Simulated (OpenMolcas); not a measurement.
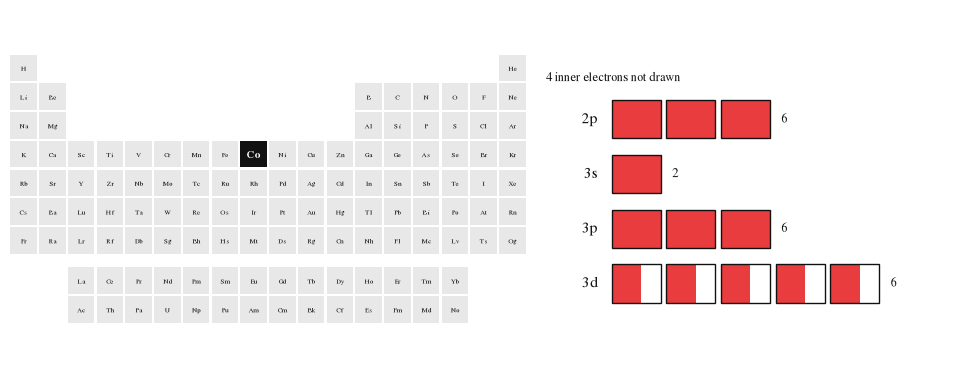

Left, the place of cobalt in the periodic table; right, the outer shells of the leading configuration of the lowest level: a box for each of the 2l + 1 orbitals, shaded by the share of the shell that is filled, with the electron count at the right.

**Multiconfigurational calculation for Co³⁺ (part 1 of 2)**

- system: Co³⁺, among 6 point charges of −0.65 e at 1.96 Å, trigonal antiprism (D3d), axial distortion 1.02, whose field is part of the energies.
- method: state-averaged CASSCF, active space 6 electrons in the shell 3d, basis ANO-RCC-VDZP, DKH2 scalar Hamiltonian, spin-orbit coupling by RASSI with atomic mean-field integrals (OpenMolcas)

Input file:
```
&GATEWAY
Coord
1

Co 0.0 0.0 0.0
Basis=ANO-RCC-VDZP
Group=XYZ
NoMove
AngMom=0.0 0.0 0.0
AMFI
XField
3 Angstrom 0
0.000000 1.621661 1.100825 -0.650000
1.404399 -0.810830 1.100825 -0.650000
1.404399 0.810830 -1.100825 -0.650000
&SEWARD
&RASSCF
FileOrb=start.orb
Symmetry=1
Spin=5
nActEl=6 0 0
Inactive=3 6
Ras2=5 0
CIRoot=5 5 1
SDav=5
CIMx=300
Iter=120 100
PrWF=0.3
OrbListing=Nothing
MaxOrb=0
>>> COPY $Project.JobIph JOB001
&RASSCF
FileOrb=start.orb
Symmetry=1
Spin=3
nActEl=6 0 0
Inactive=3 6
Ras2=5 0
CIRoot=45 45 1
SDav=45
CIMx=300
Iter=120 100
PrWF=0.3
OrbListing=Nothing
MaxOrb=0
>>> COPY $Project.JobIph JOB002
&RASSCF
FileOrb=start.orb
Symmetry=1
Spin=1
nActEl=6 0 0
Inactive=3 6
Ras2=5 0
CIRoot=50 50 1
SDav=50
CIMx=300
Iter=120 100
PrWF=0.3
OrbListing=Nothing
MaxOrb=0
>>> COPY $Project.JobIph JOB003
&RASSI
NrOfJobIphs=3 5 45 50
1 2 3 4 5
1 2 3 4 5 6 7 8 9 10 11 12 13 14 15 16 17 18 19 20 21 22 23 24 25 26 27
28 29 30 31 32 33 34 35 36 37 38 39 40 41 42 43 44 45
1 2 3 4 5 6 7 8 9 10 11 12 13 14 15 16 17 18 19 20 21 22 23 24 25 26 27
28 29 30 31 32 33 34 35 36 37 38 39 40 41 42 43 44 45 46 47 48 49 50
IphNames
JOB001
JOB002
JOB003
EJob
SpinOrbit
DIPRint=1.0
SOCoupling=1000.0
Subsets=2
Property=9
'ANGMOM' 1 'ANGMOM' 2 'ANGMOM' 3 'MLTPL  1' 1 'MLTPL  1' 2 'MLTPL  1' 3
'AMFI' 1 'AMFI' 2 'AMFI' 3
SOProperty=3
'ANGMOM' 1 'ANGMOM' 2 'ANGMOM' 3
```

The file start.orb holds starting orbitals from an earlier step. A driver script formed the levels outside the program, from RASSI's spin-orbit matrix and the active-space energies, averaged over the components of each term or state.

Run as:
```bash
OMP_NUM_THREADS=1 MOLCAS_MEM=1689 MOLCAS_PROJECT=a pymolcas a.inp > a.log  # once for each step of the input, in one work folder
```

Log (extracts):
```
--- SEWARD ---
Basis set label: CO.ANO-RCC...5S4P2D1F.

      Electronic valence basis set:
      ------------------
      Associated Effective Charge  27.000000 au
      Associated Actual Charge     27.000000 au
      Nuclear Model: Point charge

      Shell  nPrim  nBasis  Cartesian Spherical Contaminant
         s      21       5        X
         p      15       4        X
         d      10       2                 X
         f       6       1                 X
                  Relativistic Douglas-Kroll-Hess integrals:
                    - DKH order of Hamiltonian: 2
                    - DKH order of Properties : 0
                  Atomic mean-field integrals
--- RASSCF ---
Wave function specifications:
      -----------------------------

      Number of closed shell electrons          18
      Number of electrons in active shells       6
      Max number of holes in RAS1 space          0
      Max nr of electrons in RAS3 space          0
      Number of inactive orbitals                9
      Number of active orbitals                  5
      Number of secondary orbitals              20
      Spin quantum number                      2.0
      State symmetry                             1
Orbital specifications:
      -----------------------

      Symmetry species                           1   2
                                                ag  au
      Frozen orbitals                            0   0
      Inactive orbitals                          3   6
      Active orbitals                            5   0
      RAS1 orbitals                              0   0
      RAS2 orbitals                              5   0
      RAS3 orbitals                              0   0
      Secondary orbitals                         7  13
      Deleted orbitals                           0   0
      Number of basis functions                 15  19
      Number of CSFs                             5
      Number of root(s) required                 5
      Iter CI   SX   CI       RASSCF       Energy    max ROT     max BLB   max BLB  Level Ln srch  Step   QN
          iter iter root      energy       change     param      element    value   shift minimum  type update
 Nr of preliminary CI iterations:   1
      Total energies have been shifted. Add                -1000.00 au
        1   1    6    0  -392.66712835    0.00E+00  -1.69E-01*   7  14 1  4.79E-01*  0.00   0.00    SX    NO
        2   1    6    0  -392.94784369   -2.81E-01* -7.21E-02    6  12 2  3.52E-01*  0.00   0.00    SX    NO
        3   1    5    0  -392.97909530   -3.13E-02*  5.53E-02    4  10 2 -1.64E-01*  0.00   0.00    SX    NO
        4   1    5    0  -392.99321563   -1.41E-02* -3.71E-02    6  12 2  1.22E-01*  0.00   0.00    SX    NO
        5   1    5    0  -392.99845130   -5.24E-03* -1.45E-02    4  10 2 -8.32E-02*  0.00   0.58    LS   YES
        6   1    4    0  -393.00414275   -5.69E-03* -1.40E-03    6  13 1  4.35E-03*  0.00   1.07    QN   YES
        7   1    4    0  -393.00417286   -3.01E-05* -4.02E-05    6  12 2  5.12E-04*  0.00   1.00    QN   YES
        8   1    3    0  -393.00417297   -1.05E-07*  5.54E-06    6  12 2  6.29E-05   0.00   1.14    QN   YES
        9   1    2    0  -393.00417297   -1.72E-09   1.39E-06    6  10 1 -1.36E-06   0.00   1.00    QN   YES
      Convergence after  9 iterations
       10   1    2    0  -393.00417297   -2.96E-12   1.39E-06    6  10 1  4.79E-07   0.00   1.00    QN   YES
      Natural orbitals and occupation numbers for root  1
      sym 1:   1.000000   2.000000   1.000000   1.000000   1.000000
      Natural orbitals and occupation numbers for root  2
      sym 1:   1.000000   1.000000   1.000000   2.000000   1.000000
      Natural orbitals and occupation numbers for root  3
      sym 1:   1.000000   1.000000   1.000000   1.000000   2.000000
::    RASSCF root number  1 Total energy:  -1393.00729699
::    RASSCF root number  2 Total energy:  -1393.00638408
::    RASSCF root number  3 Total energy:  -1393.00638407
::    RASSCF root number  4 Total energy:  -1393.00039987
::    RASSCF root number  5 Total energy:  -1393.00039985
--- RASSCF ---
Wave function specifications:
      -----------------------------

      Number of closed shell electrons          18
      Number of electrons in active shells       6
      Max number of holes in RAS1 space          0
      Max nr of electrons in RAS3 space          0
      Number of inactive orbitals                9
      Number of active orbitals                  5
      Number of secondary orbitals              20
      Spin quantum number                      1.0
      State symmetry                             1
Orbital specifications:
      -----------------------

      Symmetry species                           1   2
                                                ag  au
      Frozen orbitals                            0   0
      Inactive orbitals                          3   6
      Active orbitals                            5   0
      RAS1 orbitals                              0   0
      RAS2 orbitals                              5   0
      RAS3 orbitals                              0   0
      Secondary orbitals                         7  13
      Deleted orbitals                           0   0
      Number of basis functions                 15  19
      Number of CSFs                            45
      Number of root(s) required                45
      Iter CI   SX   CI       RASSCF       Energy    max ROT     max BLB   max BLB  Level Ln srch  Step   QN
          iter iter root      energy       change     param      element    value   shift minimum  type update
 Nr of preliminary CI iterations:   1
      Total energies have been shifted. Add                -1000.00 au
        1   1    4    0  -392.82490692    0.00E+00   1.02E-02    8  15 1 -2.12E-02*  0.00   0.00    SX    NO
        2   1    5    0  -392.82544536   -5.38E-04*  5.20E-03    6  10 2 -2.10E-02*  0.00   0.00    SX    NO
        3   1    5    0  -392.82557350   -1.28E-04*  4.04E-03    6  10 2  1.23E-02*  0.00   0.00    SX    NO
        4   1    5    0  -392.82563565   -6.21E-05*  2.87E-03    6  10 2 -9.25E-03*  0.00   0.00    SX    NO
        5   1    5    0  -392.82566834   -3.27E-05*  1.19E-03    6  10 2  6.61E-03*  0.00   0.58    LS   YES
        6   1    3    0  -392.82570336   -3.50E-05* -9.21E-06    8  15 1 -2.93E-05   0.00   1.01    QN   YES
        7   1    2    0  -392.82570336   -1.44E-09   4.30E-07    4  12 2 -3.10E-06   0.00   1.04    QN   YES
      Convergence after  7 iterations
        8   1    2    0  -392.82570336   -8.87E-12   4.30E-07    6  10 2 -3.93E-07   0.00   1.04    QN   YES
      Natural orbitals and occupation numbers for root  1
      sym 1:   0.715395   1.523942   0.912173   1.385304   1.463186
      Natural orbitals and occupation numbers for root  2
      sym 1:   0.713056   1.459271   1.522652   0.914524   1.390497
      Natural orbitals and occupation numbers for root  3
      sym 1:   0.806550   1.426937   1.533018   0.806564   1.426931
::    RASSCF root number  1 Total energy:  -1392.89147153
::    RASSCF root number  2 Total energy:  -1392.89147152
::    RASSCF root number  3 Total energy:  -1392.89140195
::    RASSCF root number  4 Total energy:  -1392.88982062
::    RASSCF root number  5 Total energy:  -1392.88982062
::    RASSCF root number  6 Total energy:  -1392.88968324
::    RASSCF root number  7 Total energy:  -1392.88628679
::    RASSCF root number  8 Total energy:  -1392.88628679
::    RASSCF root number  9 Total energy:  -1392.88595018
::    RASSCF root number 10 Total energy:  -1392.88577599
::    RASSCF root number 11 Total energy:  -1392.88577599
::    RASSCF root number 12 Total energy:  -1392.87581826
::    RASSCF root number 13 Total energy:  -1392.87575836
::    RASSCF root number 14 Total energy:  -1392.87575835
::    RASSCF root number 15 Total energy:  -1392.87028833
::    RASSCF root number 16 Total energy:  -1392.87028833
::    RASSCF root number 17 Total energy:  -1392.87018451
::    RASSCF root number 18 Total energy:  -1392.86929618
::    RASSCF root number 19 Total energy:  -1392.86924979
::    RASSCF root number 20 Total energy:  -1392.86924979
::    RASSCF root number 21 Total energy:  -1392.86868443
::    RASSCF root number 22 Total energy:  -1392.85998143
::    RASSCF root number 23 Total energy:  -1392.85987057
::    RASSCF root number 24 Total energy:  -1392.85987057
::    RASSCF root number 25 Total energy:  -1392.85674072
::    RASSCF root number 26 Total energy:  -1392.85674072
::    RASSCF root number 27 Total energy:  -1392.85487589
::    RASSCF root number 28 Total energy:  -1392.85487589
::    RASSCF root number 29 Total energy:  -1392.85486139
::    RASSCF root number 30 Total energy:  -1392.85406620
--- RASSCF ---
Wave function specifications:
      -----------------------------

      Number of closed shell electrons          18
      Number of electrons in active shells       6
      Max number of holes in RAS1 space          0
      Max nr of electrons in RAS3 space          0
      Number of inactive orbitals                9
      Number of active orbitals                  5
      Number of secondary orbitals              20
      Spin quantum number                      0.0
      State symmetry                             1
Orbital specifications:
      -----------------------

      Symmetry species                           1   2
                                                ag  au
      Frozen orbitals                            0   0
      Inactive orbitals                          3   6
      Active orbitals                            5   0
      RAS1 orbitals                              0   0
      RAS2 orbitals                              5   0
      RAS3 orbitals                              0   0
      Secondary orbitals                         7  13
      Deleted orbitals                           0   0
      Number of basis functions                 15  19
      Number of CSFs                            50
      Number of root(s) required                50
      Iter CI   SX   CI       RASSCF       Energy    max ROT     max BLB   max BLB  Level Ln srch  Step   QN
          iter iter root      energy       change     param      element    value   shift minimum  type update
 Nr of preliminary CI iterations:   1
      Total energies have been shifted. Add                -1000.00 au
        1   1    4    0  -392.73686622    0.00E+00   4.22E-03    7  14 1 -8.87E-03*  0.00   0.00    SX    NO
        2   1    5    0  -392.73700009   -1.34E-04*  2.15E-03    5  11 2 -1.05E-02*  0.00   0.00    SX    NO
        3   1    5    0  -392.73703179   -3.17E-05* -1.68E-03    5  11 2  6.17E-03*  0.00   0.00    SX    NO
        4   1    4    0  -392.73704742   -1.56E-05* -1.19E-03    6  10 2 -4.66E-03*  0.00   0.00    SX    NO
        5   1    4    0  -392.73705563   -8.21E-06*  4.99E-04    5  11 2  3.34E-03*  0.00   0.58    LS   YES
        6   1    3    0  -392.73706458   -8.94E-06*  2.70E-06    7  14 1 -7.84E-06   0.00   1.00    QN   YES
        7   1    2    0  -392.73706458   -2.02E-10   2.23E-07    5  11 2 -1.99E-06   0.00   1.10    QN   YES
      Convergence after  7 iterations
        8   1    2    0  -392.73706458   -5.91E-12   2.23E-07    6  10 2 -7.80E-08   0.00   1.10    QN   YES
      Natural orbitals and occupation numbers for root  1
      sym 1:   0.367784   1.788411   1.738010   0.367785   1.738010
      Natural orbitals and occupation numbers for root  2
      sym 1:   0.686474   1.903378   0.686475   1.361836   1.361837
      Natural orbitals and occupation numbers for root  3
      sym 1:   0.504059   1.807313   0.845088   1.168207   1.675333
::    RASSCF root number  1 Total energy:  -1392.83676933
::    RASSCF root number  2 Total energy:  -1392.83485720
::    RASSCF root number  3 Total energy:  -1392.83423064
::    RASSCF root number  4 Total energy:  -1392.83423064
::    RASSCF root number  5 Total energy:  -1392.83233803
::    RASSCF root number  6 Total energy:  -1392.83209155
::    RASSCF root number  7 Total energy:  -1392.83209154
::    RASSCF root number  8 Total energy:  -1392.82780548
::    RASSCF root number  9 Total energy:  -1392.82735572
::    RASSCF root number 10 Total energy:  -1392.82735572
::    RASSCF root number 11 Total energy:  -1392.82700108
::    RASSCF root number 12 Total energy:  -1392.82700107
::    RASSCF root number 13 Total energy:  -1392.82683540
::    RASSCF root number 14 Total energy:  -1392.82309152
::    RASSCF root number 15 Total energy:  -1392.82154409
::    RASSCF root number 16 Total energy:  -1392.82154408
::    RASSCF root number 17 Total energy:  -1392.82142890
::    RASSCF root number 18 Total energy:  -1392.82022391
::    RASSCF root number 19 Total energy:  -1392.82022390
::    RASSCF root number 20 Total energy:  -1392.81614119
::    RASSCF root number 21 Total energy:  -1392.81601186
::    RASSCF root number 22 Total energy:  -1392.81601186
::    RASSCF root number 23 Total energy:  -1392.78951144
::    RASSCF root number 24 Total energy:  -1392.77732231
::    RASSCF root number 25 Total energy:  -1392.77732230
::    RASSCF root number 26 Total energy:  -1392.77647114
::    RASSCF root number 27 Total energy:  -1392.77143221
::    RASSCF root number 28 Total energy:  -1392.77143220
::    RASSCF root number 29 Total energy:  -1392.73977329
::    RASSCF root number 30 Total energy:  -1392.73935638
```

(Continued in part 2.) Outcome of the run: converged.

Timing: the OpenMolcas run behind this took 24 s of wall time on one thread (processor not recorded).
